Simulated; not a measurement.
# BFH₄Si (SMILES B[SiH2]F): functionals against CCSD(T) at one geometry

The atoms stand at a frame of a short trajectory. How far do the functionals agree with CCSD(T) there?

Program: an electronic-structure code, Gaussian basis. Level of theory: single points in def2-TZVPP. These are calculated values, not measurements.

Correlated methods freeze the cores.

## Step 1: The starting structure

SMILES `B[SiH2]F`, 7 atoms, charge 0, spin multiplicity 1.

Atoms are counted from 1 here; the program's logs count them from 0.

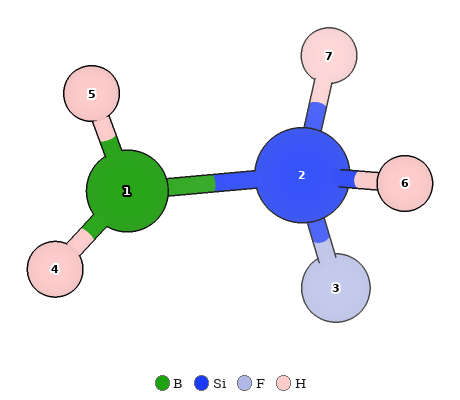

Start geometry, drawn with boron green, silicon blue, fluorine light blue, hydrogen pink; atoms are numbered from 1 in the order of the file.

Coordinates:

```
B    -0.96654    0.12734   -0.85172
Si    0.60324   -0.20153    0.35167
F     0.71923   -1.73610    0.81741
H    -2.04364   -0.26816   -1.02558
H    -0.84902    1.13762   -1.45947
H     0.52857    0.55088    1.63494
H     1.96834    0.10271   -0.23058
```

## Step 2: PBE-D4/def2-TZVPP

run/in.yaml

```yaml
crystal:
  periodic: [false, false, false]
  atoms:
    - {symbol: B, position_ang: [-0.966544, 0.127338, -0.851721]}
    - {symbol: Si, position_ang: [0.603236, -0.201533, 0.351666]}
    - {symbol: F, position_ang: [0.719228, -1.736099, 0.817408]}
    - {symbol: H, position_ang: [-2.043635, -0.268161, -1.025581]}
    - {symbol: H, position_ang: [-0.849018, 1.137615, -1.459472]}
    - {symbol: H, position_ang: [0.528570, 0.550881, 1.634941]}
    - {symbol: H, position_ang: [1.968340, 0.102713, -0.230578]}
basis:
  gaussian: {orbitals: def2-TZVPP}
hamiltonian: {xc: pbe, dispersion: d4}
output: {forces: true}
```

Launch:

```sh
dft run in.yaml --threads 2 --pin off --events-out ev --progress --plain --max-ram 3481MiB
```

What it wrote:

```text
Functional definition: PBE
  name "PBE"
  cite "Perdew, Burke & Ernzerhof, Phys. Rev. Lett. 77, 3865 (1996) doi:10.1103/PhysRevLett.77.3865"
  parent pbe
  parameter kappa = 0.804
  parameter beta = 0.06672455060314922
  exchange = pbe_x(kappa = kappa, mu = beta*pi^2/3)
  correlation = pbe_c(beta = beta)
849 factors; their error is unknown
mean field evaluation 1: about -11326.5079 eV, gradient 3.9e1 eV
mean field evaluation 2: about -11322.4532 eV, gradient 6.9e1 eV
mean field evaluation 4: about -11329.5941 eV, gradient 2.4e0 eV
mean field evaluation 8: about -11329.6147 eV, gradient 4.1e-2 eV
mean field evaluation 16: about -11329.5913 eV, gradient 6.7e-5 eV
mean field -11329.59127256 eV, -416.3547997938 hartree, gradient 6.7e-5 eV, S^2 0.000000; 0 other end points of the search recorded, 0 dependent functions left out
the calculation of the forces begins
reference -11329.59131331 eV, -416.3548012914 hartree; 16, 16 occupied and 144, 144 virtual orbitals, 849 factors
Total energy: -11329.68442467 eV, -416.3582230707 hartree
Atom 0 at    -0.966544     0.127338    -0.851721 Å, force     0.680121     0.979885     0.256625 eV/Å
Atom 1 at     0.603236    -0.201533     0.351666 Å, force     0.350254    -0.275095    -0.127163 eV/Å
Atom 2 at     0.719228    -1.736099     0.817408 Å, force     0.008373    -0.759027     0.175647 eV/Å
Atom 3 at    -2.043635    -0.268161    -1.025581 Å, force    -0.691428    -0.978774     0.136485 eV/Å
Atom 4 at    -0.849018     1.137615    -1.459472 Å, force     0.273634     0.518135    -0.326007 eV/Å
Atom 5 at     0.528570     0.550881     1.634941 Å, force    -0.242759     0.409255     0.014673 eV/Å
Atom 6 at     1.968340     0.102713    -0.230578 Å, force    -0.378196     0.105622    -0.130259 eV/Å
Dipole moment:    -0.111021     0.253560    -0.157404 e Å
```

Run time: 3.9 s. Hardware: 2 threads of Intel Xeon at 2.50GHz, shared host; peak memory 0.16 GiB.

## Step 3: r2SCAN-D4/def2-TZVPP

Edit run/in.yaml of step 2 so:

```diff
@@ -12,3 +12,3 @@
   gaussian: {orbitals: def2-TZVPP}
-hamiltonian: {xc: pbe, dispersion: d4}
+hamiltonian: {xc: r2scan, dispersion: d4}
 output: {forces: true}
```

Launch:

```sh
dft run in.yaml --threads 2 --pin off --events-out ev --progress --plain --max-ram 3481MiB
```

What it wrote:

```text
Functional definition: r2SCAN
  name "r2SCAN"
  cite "Furness, Kaplan, Ning, Perdew & Sun, J. Phys. Chem. Lett. 11, 8208 (2020) doi:10.1021/acs.jpclett.0c02405"
  cite "Furness, Kaplan, Ning, Perdew & Sun, J. Phys. Chem. Lett. 11, 9248 (2020) doi:10.1021/acs.jpclett.0c03077"
  parent r2scan
  parameter k0 = 0.174
  parameter k1 = 0.065
  parameter a1 = 4.9479
  exchange = r2scan_x(k0 = k0, k1 = k1, a1 = a1)
  correlation = r2scan_c
849 factors; their error is unknown
mean field evaluation 1: about -11332.9827 eV, gradient 3.6e1 eV
mean field evaluation 2: about -11330.6853 eV, gradient 5.7e1 eV
mean field evaluation 4: about -11335.3727 eV, gradient 1.5e0 eV
mean field evaluation 8: about -11335.3576 eV, gradient 3.4e-2 eV
mean field -11335.35760553 eV, -416.5667086217 hartree, gradient 6.0e-5 eV, S^2 0.000000; 0 other end points of the search recorded, 0 dependent functions left out
the calculation of the forces begins
reference -11335.35761815 eV, -416.5667090858 hartree; 16, 16 occupied and 144, 144 virtual orbitals, 849 factors
Total energy: -11335.37923108 eV, -416.5675033460 hartree
Atom 0 at    -0.966544     0.127338    -0.851721 Å, force     0.584624     1.080096     0.178009 eV/Å
Atom 1 at     0.603236    -0.201533     0.351666 Å, force     0.530144    -0.662909     0.121400 eV/Å
Atom 2 at     0.719228    -1.736099     0.817408 Å, force    -0.037361    -0.228260     0.005950 eV/Å
Atom 3 at    -2.043635    -0.268161    -1.025581 Å, force    -0.523910    -0.941412     0.175244 eV/Å
Atom 4 at    -0.849018     1.137615    -1.459472 Å, force     0.264601     0.380749    -0.247892 eV/Å
Atom 5 at     0.528570     0.550881     1.634941 Å, force    -0.246174     0.308873    -0.165827 eV/Å
Atom 6 at     1.968340     0.102713    -0.230578 Å, force    -0.571924     0.062864    -0.066885 eV/Å
Dipole moment:    -0.120487     0.259277    -0.167733 e Å
```

Run time: 6 s. Hardware: 2 threads of Intel Xeon at 2.50GHz, shared host; peak memory 0.17 GiB.

## Step 4: PBE0-D4/def2-TZVPP

Edit run/in.yaml of step 3 so:

```diff
@@ -12,3 +12,3 @@
   gaussian: {orbitals: def2-TZVPP}
-hamiltonian: {xc: r2scan, dispersion: d4}
-output: {forces: true}
+hamiltonian: {xc: pbe0, dispersion: d4}
+output: {forces: true, orbitals: {seedname: orbitals}}
```

Launch:

```sh
dft run in.yaml --threads 2 --pin off --events-out ev --progress --plain --max-ram 3481MiB
```

What it wrote:

```text
Functional definition: PBE0
  name "PBE0"
  cite "Adamo & Barone, J. Chem. Phys. 110, 6158 (1999) doi:10.1063/1.478522"
[... 2 set-up lines as earlier in the session ...]
  parameter a = 0.25
[... 2 set-up lines as earlier in the session ...]
  exchange = (1 - a)*pbe_x(kappa = kappa, mu = beta*pi^2/3) + a*exact_x
[... 1 set-up line as earlier in the session ...]
852 factors; their error is unknown
mean field evaluation 1: about -11328.8220 eV, gradient 3.3e1 eV
mean field evaluation 2: about -11327.6204 eV, gradient 4.7e1 eV
mean field evaluation 4: about -11330.6823 eV, gradient 9.8e-1 eV
mean field evaluation 8: about -11330.7085 eV, gradient 2.6e-1 eV
mean field -11330.70860163 eV, -416.3958608796 hartree, gradient 6.8e-5 eV, S^2 0.000000; 0 other end points of the search recorded, 0 dependent functions left out
the calculation of the forces begins
reference -11330.70863197 eV, -416.3958619948 hartree; 16, 16 occupied and 144, 144 virtual orbitals, 852 factors
Total energy: -11330.78637676 eV, -416.3987190632 hartree
Atom 0 at    -0.966544     0.127338    -0.851721 Å, force     0.574889     1.074347     0.147284 eV/Å
Atom 1 at     0.603236    -0.201533     0.351666 Å, force     0.565980    -0.671365     0.175967 eV/Å
Atom 2 at     0.719228    -1.736099     0.817408 Å, force    -0.050504    -0.191513    -0.016364 eV/Å
Atom 3 at    -2.043635    -0.268161    -1.025581 Å, force    -0.553638    -0.959169     0.184365 eV/Å
Atom 4 at    -0.849018     1.137615    -1.459472 Å, force     0.277607     0.392632    -0.258334 eV/Å
Atom 5 at     0.528570     0.550881     1.634941 Å, force    -0.248792     0.297718    -0.151603 eV/Å
Atom 6 at     1.968340     0.102713    -0.230578 Å, force    -0.565543     0.057350    -0.081314 eV/Å
Dipole moment:    -0.125566     0.271359    -0.176114 e Å
```

Run time: 5.5 s. Hardware: 2 threads of Intel Xeon at 2.50GHz, shared host; peak memory 0.27 GiB.

## Step 5: wB97M-V/def2-TZVPP

Edit run/in.yaml of step 4 so:

```diff
@@ -12,3 +12,3 @@
   gaussian: {orbitals: def2-TZVPP}
-hamiltonian: {xc: pbe0, dispersion: d4}
-output: {forces: true, orbitals: {seedname: orbitals}}
+hamiltonian: {xc: {name: wB97M-V}}
+output: {forces: true}
```

Launch:

```sh
dft run in.yaml --threads 2 --pin off --events-out ev --progress --plain --max-ram 3481MiB
```

What it wrote:

```text
Functional definition: wB97M-V
  name "wB97M-V"
  cite "Mardirossian & Head-Gordon, J. Chem. Phys. 144, 214110 (2016) doi:10.1063/1.4952647"
  cite "Becke, J. Chem. Phys. 107, 8554 (1997) doi:10.1063/1.475007"
  cite "Vydrov & Van Voorhis, J. Chem. Phys. 133, 244103 (2010) doi:10.1063/1.3521275"
  # Of w^i u^j: cxij and so on, Table III.
  parameter omega = 0.3/bohr
  parameter cx = 0.15
  parameter cx01 = 1.007
  parameter cx10 = 0.259
  parameter css00 = 0.443
  parameter css04 = -1.437
  parameter css10 = -4.535
  parameter css20 = -3.390
  parameter css43 = 4.278
  parameter cos00 = 1.000
  parameter cos10 = 1.358
  parameter cos20 = 2.924
  parameter cos21 = -8.812
  parameter cos60 = -1.390
  parameter cos61 = 9.142
  parameter b = 6.0
  parameter c = 0.01
  gx(w, u) = 1 - cx + cx01*u + cx10*w
  gss(w, u) = css00 + css04*u^4 + css10*w + css20*w^2 + css43*w^4*u^3
  gos(w, u) = cos00 + cos10*w + (cos20 + cos21*u)*w^2 + (cos60 + cos61*u)*w^6
  exchange = spin_sum(e_x_unif_sr(omega)*gx(b97_w, b97_u_x)) + cx*exact_x_sr(omega) + exact_x_lr(omega)
  correlation = spin_sum(e_c_pw_mod_same_spin*gss(b97_w, b97_u_same))
      + integral(e_c_pw_mod_opposite_spin*gos(b97_w_opposite, b97_u_opposite)) + vv10(b, c)
852 factors; their error is unknown
209 factors; integrals over basis functions are off by at most 1.4e-5 eV
mean field evaluation 1: about -11334.2131 eV, gradient 3.2e1 eV
mean field evaluation 2: about -11334.2114 eV, gradient 3.6e1 eV
mean field evaluation 4: about -11335.8666 eV, gradient 5.9e-1 eV
mean field evaluation 8: about -11335.8789 eV, gradient 2.8e-1 eV
mean field evaluation 16: about -11335.8790 eV, gradient 1.4e-4 eV
mean field -11335.87897947 eV, -416.5858687608 hartree, gradient 1.2e-5 eV, S^2 0.000000; 0 other end points of the search recorded, 0 dependent functions left out
the calculation of the forces begins
reference -11335.87903007 eV, -416.5858706202 hartree; 16, 16 occupied and 144, 144 virtual orbitals, 852 factors
Total energy: -11335.87903007 eV, -416.5858706202 hartree
Atom 0 at    -0.966544     0.127338    -0.851721 Å, force     0.475602     1.108770     0.073253 eV/Å
Atom 1 at     0.603236    -0.201533     0.351666 Å, force     0.679560    -0.383809     0.214756 eV/Å
Atom 2 at     0.719228    -1.736099     0.817408 Å, force    -0.060161    -0.313148     0.004719 eV/Å
Atom 3 at    -2.043635    -0.268161    -1.025581 Å, force    -0.400185    -0.896340     0.212248 eV/Å
Atom 4 at    -0.849018     1.137615    -1.459472 Å, force     0.271625     0.259103    -0.175126 eV/Å
Atom 5 at     0.528570     0.550881     1.634941 Å, force    -0.244171     0.202402    -0.304381 eV/Å
Atom 6 at     1.968340     0.102713    -0.230578 Å, force    -0.722270     0.023021    -0.025470 eV/Å
Dipole moment:    -0.132568     0.260638    -0.179475 e Å
```

Wall time 13 s (2 threads of Intel Xeon at 2.50GHz, shared host); peak memory 0.36 GiB.

## Step 6: CCSD(T)/def2-TZVPP

Edit run/in.yaml of step 5 so:

```diff
@@ -12,3 +12,3 @@
   gaussian: {orbitals: def2-TZVPP}
-hamiltonian: {xc: {name: wB97M-V}}
+correlation: {method: ccsd_t}
 output: {forces: true}
```

Launch:

```sh
dft run in.yaml --threads 2 --pin off --events-out ev --progress --plain --max-ram 3481MiB
```

What it wrote:

```text
Functional definition: HF
  name "HF"
  cite "Fock, Z. Phys. 61, 126 (1930) doi:10.1007/BF01340294"
[... 1 set-up line as earlier in the session ...]
  exchange = exact_x
  correlation = 0
940 factors; integrals over basis functions are off by at most 8.5e-4 eV
mean field evaluation 1: about -11303.4767 eV, gradient 2.8e1 eV
mean field evaluation 2: about -11303.4786 eV, gradient 2.8e1 eV
mean field evaluation 4: about -11305.3853 eV, gradient 2.6e0 eV
mean field evaluation 8: about -11305.4202 eV, gradient 9.5e-2 eV
mean field evaluation 16: about -11305.4185 eV, gradient 3.7e-1 eV
mean field -11305.42029383 eV, -415.4665327090 hartree, gradient 3.2e-6 eV, S^2 0.000000; 0 other end points of the search recorded, 0 dependent functions left out
7 core orbitals not correlated: weight in the atoms' cores, before any rotation towards them, 1.000 or more for the frozen orbitals, at most 0.000 for the correlated occupied ones
reference -11305.42029383 eV, -415.4665327090 hartree; 9, 9 occupied and 144, 144 virtual orbitals, 940 factors
second order -12.85466029 eV of doubles, -0.00000000 eV of singles
cycle   1  -13.40459004 eV  change   -5.5e-1 eV  update   8.1e-2
cycle   2  -13.75885378 eV  change   -3.5e-1 eV  update   2.5e-2
cycle   3  -13.84050757 eV  change   -8.2e-2 eV  update   1.3e-2
cycle   4  -13.83204347 eV  change    8.5e-3 eV  update   3.1e-3
cycle   5  -13.83147070 eV  change    5.7e-4 eV  update   1.3e-3
cycle   6  -13.83189422 eV  change   -4.2e-4 eV  update   5.6e-4
cycle   7  -13.83164879 eV  change    2.5e-4 eV  update   2.3e-4
cycle   8  -13.83161006 eV  change    3.9e-5 eV  update   9.1e-5
cycle   9  -13.83166131 eV  change   -5.1e-5 eV  update   3.8e-5
cycle  10  -13.83166423 eV  change   -2.9e-6 eV  update   1.4e-5
cycle  11  -13.83165786 eV  change    6.4e-6 eV  update   6.4e-6
cycle  12  -13.83166241 eV  change   -4.5e-6 eV  update   3.0e-6
perturbative correction -0.38762339 eV, -0.0142448970 hartree
the calculation of the forces begins
working
working
Total energy: -11319.63957963 eV, -415.9890818240 hartree
Atom 0 at    -0.966544     0.127338    -0.851721 Å, force     0.448223     1.145646     0.020209 eV/Å
Atom 1 at     0.603236    -0.201533     0.351666 Å, force     0.780121    -0.615966     0.363629 eV/Å
Atom 2 at     0.719228    -1.736099     0.817408 Å, force    -0.061830    -0.207147    -0.025282 eV/Å
Atom 3 at    -2.043635    -0.268161    -1.025581 Å, force    -0.516993    -0.969815     0.211368 eV/Å
Atom 4 at    -0.849018     1.137615    -1.459472 Å, force     0.279125     0.365172    -0.256336 eV/Å
Atom 5 at     0.528570     0.550881     1.634941 Å, force    -0.246552     0.237422    -0.256289 eV/Å
Atom 6 at     1.968340     0.102713    -0.230578 Å, force    -0.682094     0.044687    -0.057299 eV/Å
Dipole moment:    -0.129548     0.260134    -0.177892 e Å
```

It took 3.1 min on 2 threads of Intel Xeon at 2.50GHz, shared host; peak memory 2 GiB.

## Step 7: Comparison

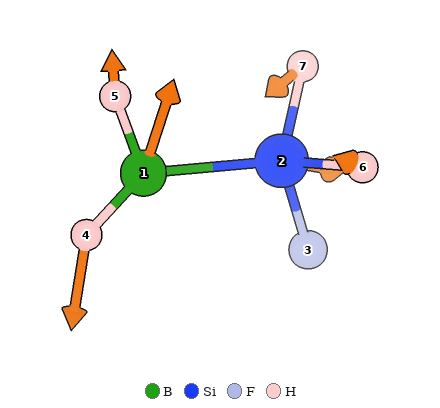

Forces at CCSD(T); the longest arrow is 1.23 eV/Å.

```csv
method,RMS force component (eV/Å),RMS error against CCSD(T) (eV/Å),angle to CCSD(T) forces (°),dipole (D)
PBE-D4,0.469,0.249,30.3,1.53
r2SCAN-D4,0.453,0.098,11.5,1.59
PBE0-D4,0.458,0.086,10.1,1.67
wB97M-V,0.443,0.084,9.2,1.65
CCSD(T),0.481,reference,reference,1.64
```

Energy less the free neutral atoms in their ground states at the same level (atoms from separate runs):

Differences are taken before rounding.

```csv
method,rung,energy less atoms (kcal/mol),from CCSD(T) (kcal/mol)
PBE-D4,GGA,-538.2,-11.6
r2SCAN-D4,meta-GGA,-541.0,-14.4
PBE0-D4,hybrid,-533.8,-7.2
wB97M-V,range-separated hybrid,-540.9,-14.3
Hartree-Fock,wavefunction,-421.9,+104.7
MP2,wavefunction,-531.7,-5.2
CCSD,wavefunction,-522.2,+4.4
CCSD(T),wavefunction,-526.6,0
```

What each level took, beside its miss in the forces (shared host):

```csv
method,time,RMS force error (eV/Å)
PBE-D4,3.9 s,0.249
r2SCAN-D4,6 s,0.098
PBE0-D4,5.5 s,0.086
wB97M-V,13 s,0.084
CCSD(T),3.1 min,0
```

## Step 8: Outcome

| quantity | value |
| --- | --- |
| energy less free atoms, CCSD(T)/def2-TZVPP | -526.6 kcal/mol |
| RMS force component | 0.443 to 0.481 eV/Å over the methods |
| RMS force error | PBE-D4 0.249, r2SCAN-D4 0.098, PBE0-D4 0.086, wB97M-V 0.084 eV/Å |
| HOMO and LUMO, PBE0-D4 | -8.78 and -2.88 eV |
| T1 diagnostic | 0.011 |

Against CCSD(T) the functionals' energies less atoms differ by -14.4 to -7.2 kcal/mol, PBE-D4 by -11.6 kcal/mol. A larger basis would deepen the CCSD(T) value, while the functionals are nearly converged already, so the order here is not reliable. On forces the order runs from wB97M-V to PBE-D4. Frozen-core CCSD(T) forces in triple zeta carry basis errors of their own, and this is one geometry, so small gaps rank nothing.
